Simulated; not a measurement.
## LuInNi₄: single-point calculation

- system: LuInNi₄ (F-43m, 6 atoms in the cell)
- method: DFT PBE, scalar-relativistic, plane waves, PAW, no spin polarisation

The structure derives from a Materials Project entry.

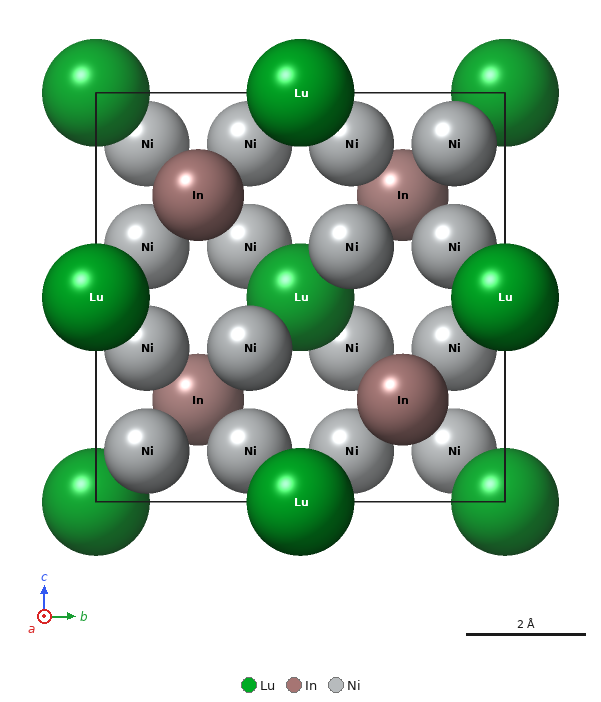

The input geometry (spheres-only view of the cell 4 times as large as that of the calculation, set on its symmetry axes, along the a axis).

## Summary

- outcome: converged
- space group (tolerance 0.01 Å): F-43m (216)
- electrons treated: 110
- free energy: −43691.4728 eV
- Fermi energy: 17.950 eV
- gap on the k-point mesh: none (metallic)
- pressure: 5.72 GPa
- largest force (length of the vector): 0.028 eV/Å
- hardware: 2 threads of Arm Neoverse N1, 98 GiB of memory available, shared host
- wall time: 50 s (CPU time 98 s)
- peak memory: 0.46 GiB

The run has no spin polarisation, so a magnetic state may lie lower. The cell is under a pressure of 5.7 GPa at this level, so it is not at its equilibrium volume.

## Input
```yaml
crystal:
  lattice:
    - [0.0, 3.4585063407, 3.4585063407]
    - [3.4585063407, 0.0, 3.4585063407]
    - [3.4585063407, 3.4585063407, 0.0]
  atoms:
    - { symbol: Lu, position: [0.5, 0.5, 0.5] }
    - { symbol: In, position: [0.75, 0.75, 0.75] }
    - { symbol: Ni, position: [0.62727184, 0.12424272, 0.12424272] }
    - { symbol: Ni, position: [0.12424272, 0.12424272, 0.12424272] }
    - { symbol: Ni, position: [0.12424272, 0.12424272, 0.62727184] }
    - { symbol: Ni, position: [0.12424272, 0.62727184, 0.12424272] }
basis:
  ecutwfc: 420
  fft_grid_basis: typed
kpoints:
  mp_grid: { grid: [8, 8, 8] }
hamiltonian:
  xc: pbe
  pseudopotentials: { kind: paw }
scf:
  occupations: { method: gaussian, width: 0.05 }
output:
  forces: true
  stress: true
  eigenvalues: true
  bader: true
  write_density: true
  volumetric_format: npy
  elf: true
```

Launched with:
```bash
dft run input.yaml --threads 2 --pin off --max-ram 4096MiB --backend cpu --events-out ev --progress --plain --runs-dir out
```

## The program's output
```
Engine: dft, aarch64-unknown-linux-gnu
Pseudopotentials: kind: paw
Pseudopotential: Lu, paw, valence charge 25, recommended cutoff 420 eV (normal), Lu.paw
Pseudopotential: In, paw, valence charge 13, recommended cutoff 420 eV (normal), In.paw
Pseudopotential: Ni, paw, valence charge 18, recommended cutoff 420 eV (normal), Ni.paw
Functional definition: PBE
  parameter kappa = 0.804
  parameter beta = 0.06672455060314922
  exchange = pbe_x(kappa = kappa, mu = beta*pi^2/3)
  correlation = pbe_c(beta = beta)
Crystal: 6 atoms, lattice volume = 82.736 Å³
Basis set: ecut = 420 eV, 1639 PW (Γ), exchange–correlation on 72×72×72 points (8 copies of the dense FFT grid, shifted against one another)
Bands: 66, of which v1, the nominal top of the filled ones, is band 55 counted from 1 (54 counted from 0)
Symmetry: 24 space group operations
Space group: F-43m (ITA 216), of the structure as read, at distance tolerance 4.4e-5 Å
k-points: 29 of 512 (time reversal used)
Non-local potential: Lu, projectors of the file, l = 0: 3, l = 1: 2, l = 2: 2, l = 3: 3
Non-local potential: In, projectors of the file, l = 0: 2, l = 1: 2, l = 2: 2, l = 3: 2
Non-local potential: Ni, projectors of the file, l = 0: 3, l = 1: 2, l = 2: 3, l = 3: 1
PAW form: soft (Blöchl's): semilocal exchange-correlation on the pseudo side does not see the compensation charge
PAW one-centre angular grid: Lu, 590 points (default); XC on 64 Gauss nodes
PAW one-centre angular grid: In, 590 points (default); XC on 64 Gauss nodes
PAW one-centre angular grid: Ni, 590 points (default); XC on 64 Gauss nodes
Initial density: superposition of atomic densities (neutral atoms: chi_scale 0, normalization atom), corrected by the library's trained network
Initial wavefunctions: pseudopotential atomic-orbital guess
Functional: x = pbe(κ = 0.804, μ = 0.2195149727645171), c = pbe(β = 0.06672455060314922)
SCF iter   1: F=—  HF=-43691.475904 eV  |F-HF|=—  |Δ(HF+E_count)|=         —  Δρ=3.04e-3  dr2=3.63e-3  ethr=1.77e-3  ⟨swp⟩=5.1  Hψ=8059  notcnv=0  defer=2
preconditioner: auto → Kerker (q_TF=auto, 2.861 Å⁻¹)  [metal: Δε(μ)=0.013 eV  Ē_g=10.430 eV  σ=0.050 eV  W_gap=0.14  n_scr=26 (ndim 8)  ℏωp=35.6 eV  f_vac=0.000  D(μ)=3.10/eV (n_scr^D=26)]
SCF iter   2: F=—  HF=-43691.472955 eV  |F-HF|=—  |Δ(HF+E_count)|=   2.95e-3  Δρ=1.44e-3  dr2=1.23e-3  ethr=3.30e-6  ⟨swp⟩=3.5  Hψ=4054  notcnv=0  defer=48
SCF iter   3: F=—  HF=-43691.473022 eV  |F-HF|=—  |Δ(HF+E_count)|=   6.65e-5  Δρ=5.69e-4  dr2=3.47e-4  ethr=1.12e-6  ⟨swp⟩=3.2  Hψ=3116  notcnv=0  defer=48
SCF iter   4: F=—  HF=-43691.472832 eV  |F-HF|=—  |Δ(HF+E_count)|=   1.90e-4  Δρ=2.58e-4  dr2=1.19e-4  ethr=3.15e-7  ⟨swp⟩=3.0  Hψ=2963  notcnv=0  defer=48
SCF iter   5: F=—  HF=-43691.472796 eV  |F-HF|=—  |Δ(HF+E_count)|=   3.51e-5  Δρ=1.11e-4  dr2=1.32e-5  ethr=1.09e-7  ⟨swp⟩=2.1  Hψ=3128  notcnv=0  defer=48
SCF iter   6: F=—  HF=-43691.472821 eV  |F-HF|=—  |Δ(HF+E_count)|=   2.44e-5  Δρ=2.86e-5  dr2=1.12e-6  ethr=1.20e-8  ⟨swp⟩=2.0  Hψ=2950  notcnv=0  defer=48
SCF iter   7: F=—  HF=-43691.472821 eV  |F-HF|=—  |Δ(HF+E_count)|=   2.79e-7  Δρ=9.73e-6  dr2=1.00e-7  ethr=9.09e-11  ⟨swp⟩=10.8  Hψ=13185  notcnv=0
SCF iter   8: F=-43691.472820 eV  HF=-43691.472820 eV  |F-HF|=9.57e-9  |Δ(HF+E_count)|=   3.89e-8  Δρ=3.61e-6  dr2=8.52e-9  ethr=9.09e-11  ⟨swp⟩=5.5  Hψ=7846  notcnv=0
SCF 1 converged in 8 iterations: F = -43691.472820 eV  dr2 = 8.52e-9
  greatest PAW one-centre occupation: 1.001 electrons in one spin orbital (limit 2), on the Ni atom at site 4 (counted from 0), in its partial waves of l = 1
```

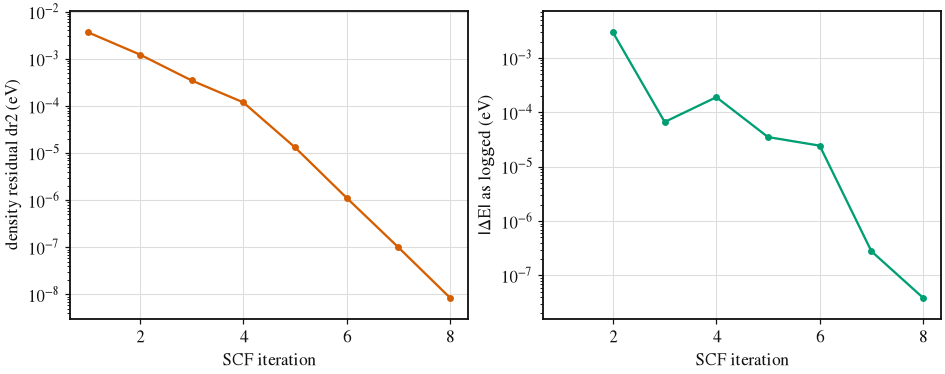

Convergence of the self-consistent field: density residual dr2 and size of the energy change against the SCF iteration. The residual falls at every step.

```
SCF converged after 8 iterations
Free energy (F): -43691.472820 eV
Harris-Foulkes:  -43691.472820 eV  (|F-HF|=9.57e-9)
Internal energy: -43691.468953 eV  (E = F + TS)
E sigma→0 (E₀):  -43691.470887 eV
Entropy (-TS):   -0.003867 eV (-0.645 meV/atom)
Fermi energy:    17.950094 eV
--- Per-component energies (eV) ---
  E_band       = -950.435970
  E_kinetic    = 1806.362088
  E_local      = -21677.228501  (includes V_loc(G=0)·N_el)
  E_nonlocal   = 3487.790919
  E_hartree    = 9149.206252
  E_xc         = -778.038797
  E_vxc        = -802.263230  (∫ρ·V_xc dr)
  E_paw        = -18053.639885  (= ΣΔE_a)
  E_vpaw       = -2063.506684  (= ΣTr[D̂ρ^β])
  E_aug_tail   = 0.002049  (compensation charges beyond the density's cutoff)
  E_ewald      = -17625.923078
  E_smearing   = -0.003867  (= −TS)
  E_closure    = 0.000000  (closes the sum)
  Σ components = -43691.472820   (vs F -43691.472820, Δ=0.00e0)
--- Forces (eV/Å), atoms counted from 1 ---
  atom   1  Lu     0.00000000    -0.00000000    -0.00000000
  atom   2  In     0.00000000    -0.00000000    -0.00000000
  atom   3  Ni     0.01604711    -0.01604711    -0.01604711
  atom   4  Ni     0.01604711     0.01604711     0.01604711
  atom   5  Ni    -0.01604711    -0.01604711     0.01604711
  atom   6  Ni    -0.01604711     0.01604711    -0.01604711
  max |Σ_I F_I| component: 1.39e-16 eV/Å
--- Stress (GPa, compression-positive) ---
        5.715413       0.000000       0.000000
        0.000000       5.715413      -0.000000
        0.000000      -0.000000       5.715413
  P = ⅓ Tr σ = 5.7154 GPa (57.154 kbar)
--- Band table (eV; the first three rows and the last of 29) ---
  k-point 0: bands = ["-85.0213", "-84.9926", "-84.9926", "-84.9926", "-45.5991", "-45.4623", "-45.4623", "-45.4623", "-45.4096", "-45.4096", "-45.3424", "-45.3424", "-45.3424", "-45.3325", "-45.3325", "-45.3325", "-37.5484", "-8.3373", "-8.3373", "-8.3373", "3.4520", "3.4520", "3.4520", "3.4643", "3.4643", "8.5383", "13.3631", "13.5831", "13.5831", "13.5831", "13.6393", "13.6393", "13.6393", "13.7337", "14.4314", "14.4314", "14.4314", "14.7048", "14.7048", "14.7048", "15.3680", "15.3680", "16.9718", "16.9718", "16.9718", "17.0563", "17.0563", "17.0563", "17.0665", "17.0665", "17.5295", "17.5295", "17.5295", "18.1160", "18.1160", "18.1160", "18.2024", "18.9908", "18.9908", "20.7515", "22.2349", "22.2349", "22.2349", "25.2252", "25.2252", "25.2252"]
  k-point 1: bands = ["-85.0205", "-84.9934", "-84.9926", "-84.9926", "-45.5937", "-45.4617", "-45.4600", "-45.4600", "-45.4083", "-45.4083", "-45.3486", "-45.3437", "-45.3437", "-45.3348", "-45.3348", "-45.3325", "-37.5483", "-8.3397", "-8.3374", "-8.3374", "3.4485", "3.4500", "3.4500", "3.4660", "3.4660", "8.7122", "13.3344", "13.5848", "13.5873", "13.5873", "13.6325", "13.6325", "13.6387", "13.7220", "14.2396", "14.4459", "14.4459", "14.7560", "14.7970", "14.7970", "15.4006", "15.4006", "16.7324", "16.8026", "16.8026", "16.9566", "16.9566", "17.0510", "17.1183", "17.1183", "17.2028", "17.3611", "17.3611", "18.1102", "18.1102", "18.1160", "18.3825", "19.3153", "19.3153", "20.8989", "22.2147", "22.2147", "22.2365", "25.0229", "25.1016", "25.1016"]
  k-point 2: bands = ["-85.0183", "-84.9955", "-84.9926", "-84.9926", "-45.5796", "-45.4596", "-45.4544", "-45.4544", "-45.4039", "-45.4039", "-45.3652", "-45.3508", "-45.3508", "-45.3378", "-45.3378", "-45.3325", "-37.5481", "-8.3454", "-8.3376", "-8.3376", "3.4391", "3.4483", "3.4483", "3.4670", "3.4670", "9.2152", "13.0047", "13.5910", "13.5982", "13.5982", "13.6210", "13.6210", "13.6373", "13.6513", "14.1538", "14.4834", "14.4834", "14.7659", "15.0208", "15.0208", "15.5058", "15.5058", "16.2637", "16.3942", "16.3942", "16.6313", "16.6892", "16.6892", "17.0385", "17.1036", "17.1036", "17.3321", "17.3321", "18.1160", "18.1409", "18.1409", "18.3919", "19.8284", "19.8284", "21.1874", "21.9753", "21.9753", "22.2132", "25.1056", "25.1056", "25.9450"]
  k-point 28: bands = ["-85.0081", "-85.0057", "-84.9926", "-84.9926", "-45.5139", "-45.5029", "-45.4276", "-45.4253", "-45.3993", "-45.3931", "-45.3843", "-45.3810", "-45.3543", "-45.3529", "-45.3488", "-45.3487", "-37.5478", "-8.3469", "-8.3461", "-8.3410", "3.4330", "3.4338", "3.4429", "3.4636", "3.4672", "11.3064", "12.6485", "13.2310", "13.3489", "13.6114", "13.6147", "13.6217", "13.6281", "13.6317", "13.6382", "13.7140", "15.0531", "15.2416", "15.2694", "15.3628", "15.3752", "15.4339", "15.7151", "15.8624", "15.9785", "16.0920", "16.1483", "16.5149", "16.6990", "16.7392", "16.7603", "16.8454", "17.3716", "17.4053", "17.5154", "17.7652", "19.1113", "20.6459", "20.7319", "20.8372", "21.5396", "23.3495", "24.6260", "24.9004", "25.9022", "26.8499"]
--- Bader charges: 6 sites ---
  site symbol  charge [e]  shift [e]
     0     Lu      1.4542     0.0000
     1     In      0.2671     0.0000
     2     Ni     -0.4303     0.0000
     3     Ni     -0.4303     0.0000
     4     Ni     -0.4303     0.0000
     5     Ni     -0.4303     0.0000
  estimated error of the sums over rays = 4.2e-4 e
```

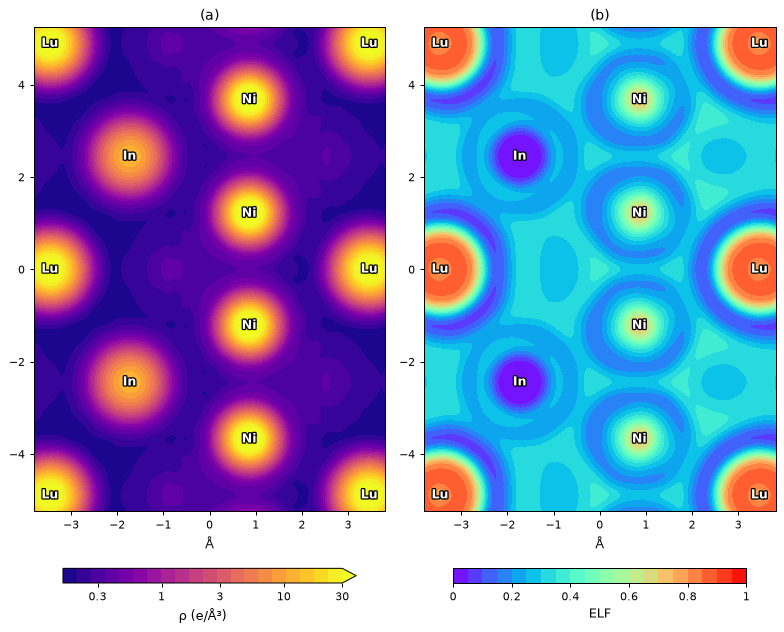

(a) valence electron density; (b) ELF on the (101) plane of the conventional cell. Ni–Ni (2.46 Å): ρ is about 0.34 e/Å³ halfway; the ELF is about 0.25 at the midpoint; no localised pair between them. In–Ni (2.87 Å): the density is about 0.22 e/Å³ at the midpoint; the ELF is about 0.25 at the midpoint (no shared electron pair). Lu–Ni (2.87 Å): ρ at the midpoint is about 0.21 e/Å³; the ELF is about 0.20 at the midpoint; no shared electron pair. Lu–In (3.00 Å): the density is about 0.18 e/Å³ at the midpoint; the ELF is about 0.15 at the midpoint (no localised pair between them). Away from the nuclei the density in this plane falls to 0.16 e/Å³ at its lowest. The strong features right at Lu and Ni lie inside the PAW spheres (semicore, d or f shells) and say nothing about bonding. In a PAW calculation such maps are meaningful between the atoms, not at the nuclei.

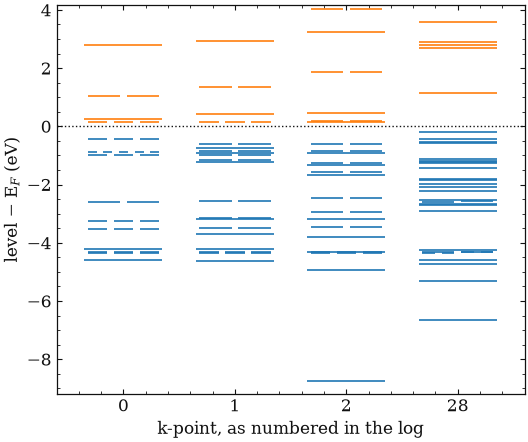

Kohn–Sham levels near the Fermi level (dotted) at the few k-points that the log prints; levels within 0.02 eV of each other stand side by side. The system is metallic on the full mesh.
